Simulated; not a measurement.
# CCl₃ seen along its three axes

CCl₃ in the orthorhombic space group Pnma, a = 11.526 Å, b = 10.243 Å and c = 6.493 Å. Cell and atoms were relaxed with r²SCAN.

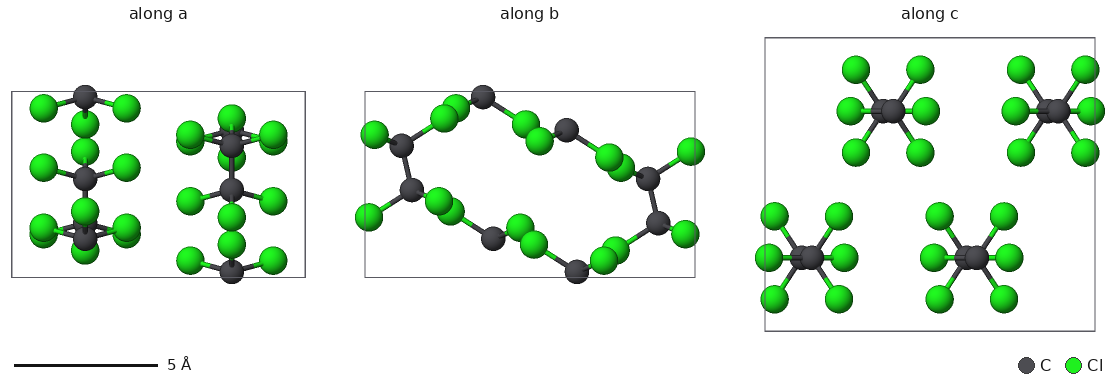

All three outlines are rectangles: b and c (10.24 by 6.49 Å) down a, a and c (11.53 by 6.49 Å) down b and a and b (11.53 by 10.24 Å) down c.

Whether CCl₃ takes this structure at room conditions isn't tested here.

Cost of the run (cell relaxation, r2SCAN, CCl3, 32 atoms, k-mesh 3×3×4, cutoff 500 eV): 2.7 min of wall time on 4 threads of Arm Neoverse V2, shared host.
